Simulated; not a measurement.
# Single-point calculation, with input and output: Ta$_{26}$SiN$_{27}$ (charge −1) (part 1 of 3)

The run: single-point calculation of Ta$_{26}$SiN$_{27}$ (defect cell, 54 atoms in the cell, total charge −1). Method and program: DFT PBE, scalar-relativistic, plane waves, PAW, spin-polarised.

The structure derives from an entry of the Crystallography Open Database.

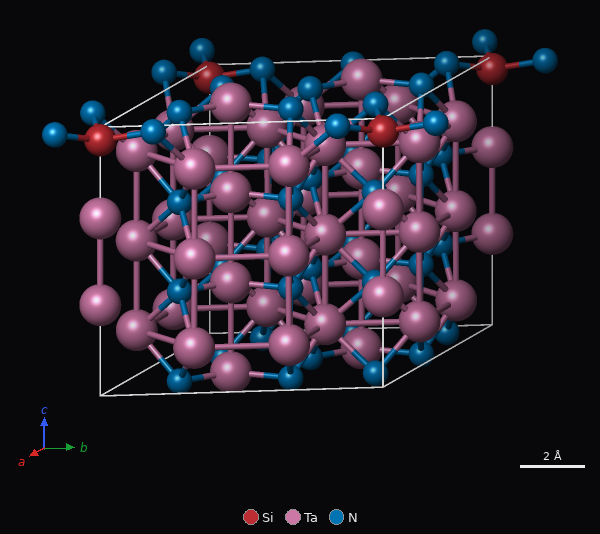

Figure 1. The input geometry (ball-and-stick view of the cell of the calculation, seen slightly off an axis; bonded neighbours outside the cell are drawn too). An atom can appear more than once, as a periodic image.

## Key numbers

| quantity | value |
| --- | --- |
| outcome | converged |
| electrons treated | 478 |
| free energy | −269283.1650 eV |
| Fermi energy | 19.425 eV |
| gap on the k-point mesh | none (metallic) |
| net moment of the cell | 0.00 μB |
| integrated absolute moment | 0.00 μB |
| largest force (length of the vector) | 0.152 eV/Å |
| hardware | 8 threads of AMD EPYC (Zen 5), 32 GiB of memory available, shared host |
| wall time | 1.7 min (CPU time 13 min) |
| peak memory | 7 GiB |

## Notes

Notes on the run: some starting moments were not kept; the structure was made exactly symmetric. The cell is charged and computed with a neutralising background, so its energy and pressure depend on the cell and aren't those of a real crystal. Spin–orbit coupling is left out, which matters for Ta.

## The input
```yaml
crystal:
  lattice:
    - [7.7865, 4.495538, 0.0]
    - [-7.7865, 4.495538, 0.0]
    - [0.0, 0.0, 8.724]
  atoms:
    - { symbol: Si, position: [0.0001990107, -0.0001102209, -0.0483648443], spin: 0.2 }
    - { symbol: Ta, position: [0.0001931735, -0.0001107274, 0.3382218621] }
    - { symbol: Ta, position: [0.0001937638, -0.0001132426, 0.6609220291] }
    - { symbol: Ta, position: [0.3335301961, 0.6665515951, 0.0007816138] }
    - { symbol: Ta, position: [0.3335265419, 0.6665549689, 0.3339029001] }
    - { symbol: Ta, position: [0.3335268907, 0.6665550908, 0.6693350301] }
    - { symbol: Ta, position: [0.6668525767, 0.3332203566, 2.8425e-05] }
    - { symbol: Ta, position: [0.6668575861, 0.33322203, 0.3344535169] }
    - { symbol: Ta, position: [0.6668565661, 0.333225825, 0.6696450866] }
    - { symbol: Ta, position: [0.3327825677, 0.3315398196, 0.1680457221] }
    - { symbol: Ta, position: [0.3336103522, 0.3338126655, 0.5010034784] }
    - { symbol: Ta, position: [0.3332367374, 0.3325423319, 0.8344963342] }
    - { symbol: Ta, position: [0.6685479462, 0.0008228471, 0.168037787] }
    - { symbol: Ta, position: [0.6662666882, -0.0006164369, 0.5010016268] }
    - { symbol: Ta, position: [0.6675329728, 0.0002842565, 0.8344971985] }
    - { symbol: Ta, position: [-0.0007407834, 0.6673022853, 0.1680395993] }
    - { symbol: Ta, position: [0.0006984134, 0.6664693257, 0.5010032811] }
    - { symbol: Ta, position: [-0.0001982328, 0.6668389502, 0.8344978485] }
    - { symbol: Ta, position: [0.3327738722, 1.0008162125, 0.1680422983] }
    - { symbol: Ta, position: [0.3336117803, 0.9993817789, 0.5010016624] }
    - { symbol: Ta, position: [0.3332365017, 1.0002749761, 0.8344984314] }
    - { symbol: Ta, position: [0.6685452479, 0.6673017325, 0.1680409226] }
    - { symbol: Ta, position: [0.6662706372, 0.6664701952, 0.5010045647] }
    - { symbol: Ta, position: [0.6675395333, 0.6668397377, 0.8344967777] }
    - { symbol: Ta, position: [-0.0007451846, 0.3315368165, 0.1680395944] }
    - { symbol: Ta, position: [0.0006968306, 0.3338141177, 0.5010021856] }
    - { symbol: Ta, position: [-0.0002020568, 0.3325536513, 0.8344961659] }
    - { symbol: "N", position: [0.1161352803, 0.8839363018, 0.0022326293], spin: 0.2 }
    - { symbol: "N", position: [0.1301985636, 0.8698828352, 0.3335671651] }
    - { symbol: "N", position: [0.1316490988, 0.8684328901, 0.6679516914] }
    - { symbol: "N", position: [0.4647764508, 0.53530492, 0.0013273786] }
    - { symbol: "N", position: [0.4642280475, 0.5358547054, 0.3340948473] }
    - { symbol: "N", position: [0.4643715153, 0.5357104162, 0.6681420126] }
    - { symbol: "N", position: [0.7980638285, 0.2020210468, 0.0010947958], spin: 0.2 }
    - { symbol: "N", position: [0.7975201761, 0.2025608501, 0.3354974107] }
    - { symbol: "N", position: [0.7977863021, 0.2022922031, 0.6671560698] }
    - { symbol: "N", position: [0.4044321728, 0.2020051872, 0.0010940195], spin: 0.2 }
    - { symbol: "N", position: [0.4055316935, 0.2025567257, 0.3355051622] }
    - { symbol: "N", position: [0.4049868885, 0.202285399, 0.6671580426] }
    - { symbol: "N", position: [0.7682984533, 0.8839425369, 0.0022286508], spin: 0.2 }
    - { symbol: "N", position: [0.7401809817, 0.8698807908, 0.3335652351] }
    - { symbol: "N", position: [0.7372858016, 0.8684365769, 0.6679560729] }
    - { symbol: "N", position: [0.0710372879, 0.5353118329, 0.0013300646] }
    - { symbol: "N", position: [0.0721284361, 0.5358561676, 0.3340911948] }
    - { symbol: "N", position: [0.0718416979, 0.5357133823, 0.6681376272] }
    - { symbol: "N", position: [0.1161325642, 0.231773534, 0.0022341548], spin: 0.2 }
    - { symbol: "N", position: [0.1301990147, 0.2599014766, 0.3335675724] }
    - { symbol: "N", position: [0.1316429345, 0.2627965263, 0.6679542367] }
    - { symbol: "N", position: [0.4647709091, -0.070955444, 0.0013300175] }
    - { symbol: "N", position: [0.4642258676, -0.0720469274, 0.3340878693] }
    - { symbol: "N", position: [0.46436847, -0.0717604666, 0.6681416366] }
    - { symbol: "N", position: [0.7980683656, 0.5956356341, 0.0010937948], spin: 0.2 }
    - { symbol: "N", position: [0.7975230625, 0.5945433945, 0.3355032844] }
    - { symbol: "N", position: [0.7977926457, 0.5950864064, 0.667158419] }
magnetization:
  spin_polarized: true
total_charge: -1
basis:
  ecutwfc: 420
  fft_grid_basis: typed
kpoints:
  mp_grid: { grid: [3, 3, 2] }
hamiltonian:
  xc: pbe
  pseudopotentials: { kind: paw }
scf:
  occupations: { method: gaussian, width: 0.05 }
output:
  forces: true
  stress: false
  eigenvalues: true
  bader: true
  write_density: true
  volumetric_format: npy
  populations: true
```

Run as:
```bash
dft run input.yaml --threads 8 --pin off --max-ram 16384MiB --backend cpu --events-out ev --progress --plain --runs-dir out
```

## Log
```
Warning: the atoms were moved onto the symmetric positions of the space group found under crystal.symmetry.tolerance 1.0e-5 (fractional; no operation is sought that the atoms, as they stand in a round, miss by more than twice it, and no atom is moved by as much as it), and the run uses the moved positions. Before a round's move an operation carried an atom to 1.05e-4 Å from where it should land, the largest such distance. Atom 8 (counting from 0) moved farthest, by 5.26e-5 Å; the longest move in fractions of the cell, of whichever atom, is 0.68 of the tolerance, in 1 round. To run the atoms as typed, lower crystal.symmetry.tolerance until the operations that they miss are no longer found, or set crystal.symmetry.detect: false (a key that needs symmetry detection or time reversal refuses this as the deck is read). The positions used, in the order of the run's atom list: position: [0.0001990107, -0.00010879981574075332, -0.0483648443]; position: [0.0001931735, -0.00011171841574076879, 0.3382218621]; position: [0.0001937638, -0.00011142326574072009, 0.6609220291]; position: [0.3335301961, 0.6665567928842593, 0.0007816138]; position: [0.3335265419, 0.6665549657842592, 0.3339029001]; position: [0.3335268907, 0.6665551401842592, 0.6693350301]; position: [0.6668525767, 0.3332179831842592, 2.8425e-5]; position: [0.6668575861, 0.33322048788425923, 0.3344535169]; position: [0.6668565661, 0.33321997788425933, 0.6696450866]; position: [0.33277821995, 0.3315404344842593, 0.16804401019999998]; position: [0.33361106625000003, 0.33381302828425924, 0.5010025704000001]; position: [0.33323661955, 0.33254362358425926, 0.8344973828]; position: [0.66854659705, 0.0008248760842592078, 0.16803935479999998]; position: [0.6662686627000001, -0.0006163026157406978, 0.50100309575]; position: [0.66753625305, 0.0002837208842592034, 0.8344969881]; position: [-0.0007429840000000019, 0.6673018369342593, 0.16803959685]; position: [0.000697622, 0.6664677141342592, 0.50100273335]; position: [-0.00020014479999999282, 0.6668333158842593, 0.8344970072]; position: [0.33277821995, 1.0008211751342593, 0.16804401019999998]; position: [0.33361106625000003, 0.9993814276342593, 0.5010025704000001]; position: [0.33323661955, 1.0002763856342594, 0.8344973828]; position: [0.66854659705, 0.6673051106342592, 0.16803935479999998]; position: [0.6662686627000001, 0.6664683549842593, 0.50100309575]; position: [0.66753625305, 0.6668359218342593, 0.8344969881]; position: [-0.0007429839999999981, 0.33153856873425924, 0.16803959685]; position: [0.000697622, 0.3338132975342593, 0.50100273335]; position: [-0.00020014480000000718, 0.3325499289842593, 0.8344970072]; position: [0.11613392225, 0.8839393608342593, 0.00223339205]; position: [0.13019878915, 0.8698818814842593, 0.33356736875000004]; position: [0.13164601665, 0.8684313439842593, 0.6679529640499999]; position: [0.46477367995, 0.5353073313842592, 0.00132869805]; position: [0.46422695755, 0.5358554450342592, 0.33409135830000003]; position: [0.46436999265, 0.5357113712342593, 0.6681418245999999]; position: [0.79806609705, 0.2020185839842593, 0.0010942953]; position: [0.7975216193000001, 0.20256195388425927, 0.33550034755]; position: [0.7977894739, 0.2022909160342593, 0.6671572444]; position: [0.4044321728, 0.20200778123425928, 0.0010940195]; position: [0.4055316935, 0.20255754158425932, 0.3355051622]; position: [0.4049868885, 0.2022851390842592, 0.6671580426]; position: [0.7682984533, 0.8839409214842593, 0.0022286508]; position: [0.7401809817, 0.8698821856842592, 0.3335652351]; position: [0.7372858016, 0.8684345956342593, 0.6679560729]; position: [0.0710372879, 0.5353103387842593, 0.0013300646]; position: [0.0721284361, 0.5358559128842593, 0.3340911948]; position: [0.0718416979, 0.5357125437842593, 0.6681376272]; position: [0.11613392225, 0.23177795108425922, 0.00223339205]; position: [0.13019878915, 0.2599002973342593, 0.33356736875000004]; position: [0.13164601665, 0.26279806233425923, 0.6679529640499999]; position: [0.46477367995, -0.07095026176574071, 0.00132869805]; position: [0.46422695755, -0.07204509781574077, 0.33409135830000003]; position: [0.46436999265, -0.07175798891574077, 0.6681418245999999]; position: [0.79806609705, 0.5956309027342592, 0.0010942953]; position: [0.7975216193000001, 0.5945430550842592, 0.33550034755]; position: [0.7977894739, 0.5950819475342592, 0.6671572444]; The lattice was moved too: crystal.lattice keeps the space group found at crystal.symmetry.tolerance 1.0e-5 only nearly: the operation that it misses by the most changes a squared length by the fraction 4.97e-8. The run uses the lattice that is a stretch of the typed one, with no rotation, onto the one that keeps every operation to a double's rounding (on a very oblique basis the stretch itself rounds by more); the deck's lattice vector that moved farthest moved by 1.12e-7 Å. To run the lattice as typed, set crystal.symmetry.tolerance under 4.96e-8, the least fraction by which an operation that the lattice misses changes a squared length (the same key also sets how far an atom may lie from its image, so lowering it can lose operations that the atoms keep only within it), or set crystal.symmetry.detect: false, as for the atoms. crystal.lattice made exact, in Å and degrees: [[7.786500111678288, 4.495538, 0.0], [-7.786500055839144, 4.4955379032837675, 0.0], [0.0, 0.0, 8.724]]. Pasted over the deck's crystal.lattice, beside positions in fractional coordinates, it runs the same cell (given as lengths and angles, that cell in the form's own orientation, a rigid turn of the misfit's size from the one run here, for which a checkpoint.post_process_only pass over this run's state can be refused: where this run relaxes nothing, give such a pass this deck's own crystal.lattice, as typed; behind a relaxation, as crystal.lattice, the state's own cell, identity.cell in its checkpoint.json), and a matrix so pasted ends this notice, except on a very skew basis of the lattice, where the rounding of the pasted numbers themselves can read as a misfit: the cell is then moved again, and that move is told again. The lattice as run is in this notice's lattice.as_run_ang field (Run.prep()["deck_notices"] in Python, the deck_notice line of an events file, deck_notices of dft run --dry-run=json, or deck_notices in record.json in the deck's checkpoint.write directory).
Warning: at least one further symmetry operation maps every atom of the structure, as the run holds it, onto an atom to within 2.00e-5 (fractional), and is not used: no operation is sought that the atoms, as the run holds them, miss by more than 2.00e-5, twice crystal.symmetry.tolerance (1.0e-5). The run uses 2 unitary operations. The run imposes no operation that its atoms and lattice do not hold. Figures that only the operations left out would make equal are not made equal, and some can differ by far more than the structure misses those operations by: interpolated phonon frequencies and what the tetrahedron methods give by atom among them (crystal.symmetry.tolerance lists what is known). If the more symmetric structure is meant (of a frozen-density pass: in the run whose state it reads), write the positions to more decimals or symmetrise them. If the atoms are displaced on purpose, the operation is rightly left out
Warning: 2 further operations each map every atom onto an atom to within the bar at which the run's group was sought, crystal.symmetry.tolerance = 1.0e-5 (fractional) or twice it, and were not used: together with those that the run uses (2 unitary) they do not form a group (the best of them misses by 1.79e-5). An atom lies off a symmetric position by an amount comparable with the tolerance. The run imposes no operation that its atoms and lattice do not hold. Figures that only the operations left out would make equal are not made equal, and some can differ by far more than the structure misses those operations by: interpolated phonon frequencies and what the tetrahedron methods give by atom among them (crystal.symmetry.tolerance lists what is known). The run uses more k-points than the symmetric structure would need; if that structure is meant (of a frozen-density pass: in the run whose state it reads), write the positions to more decimals or symmetrise them, or raise the tolerance and check the reported number of operations
Engine: dft, x86_64-unknown-linux-gnu
Pseudopotentials: kind: paw
Pseudopotential: Si, paw, valence charge 4, recommended cutoff 420 eV (normal), Si.paw
Pseudopotential: Ta, paw, valence charge 13, recommended cutoff 420 eV (normal), Ta.paw
Pseudopotential: N, paw, valence charge 5, recommended cutoff 420 eV (normal), N.paw
Functional definition: PBE
  parameter kappa = 0.804
  parameter beta = 0.06672455060314922
  exchange = pbe_x(kappa = kappa, mu = beta*pi^2/3)
  correlation = pbe_c(beta = beta)
Crystal: 54 atoms, lattice volume = 610.759 Å³
Basis set: ecut = 420 eV, 11873 PW (Γ), exchange–correlation on 128×128×120 points (8 copies of the dense FFT grid, shifted against one another)
Bands: 294, of which v1, the nominal top of the filled ones, is band 239 counted from 1 (238 counted from 0)
Symmetry: 2 space group operations
Space group: Cm (ITA 8), of the structure as read, at distance tolerance 8.5e-5 Å
Magnetic group: BNS 8.32 (UNI 39), of the structure as read, at distance tolerance 8.5e-5 Å
k-points: 8 of 18 (time reversal used)
Non-local potential: Si, projectors of the file, l = 0: 2, l = 1: 2, l = 2: 2
Non-local potential: Ta, projectors of the file, l = 0: 3, l = 1: 2, l = 2: 2, l = 3: 1
Non-local potential: N, projectors of the file, l = 0: 2, l = 1: 2, l = 2: 1
PAW form: soft (Blöchl's): semilocal exchange-correlation on the pseudo side does not see the compensation charge
PAW one-centre angular grid: Si, 110 points (default); XC on 64 Gauss nodes
PAW one-centre angular grid: Ta, 590 points (default); XC on 64 Gauss nodes
PAW one-centre angular grid: N, 110 points (default); XC on 64 Gauss nodes
Initial density: superposition of atomic densities (chi_scale 0.1, normalization cell, long waves kept (reshape's long-wave potential 0.19 eV rms))
Starting moments: Σ|m| = 1.4 μB on 7 of 54 sites
Initial wavefunctions: pseudopotential atomic-orbital guess
Functional: x = pbe(κ = 0.804, μ = 0.2195149727645171), c = pbe(β = 0.06672455060314922)
```
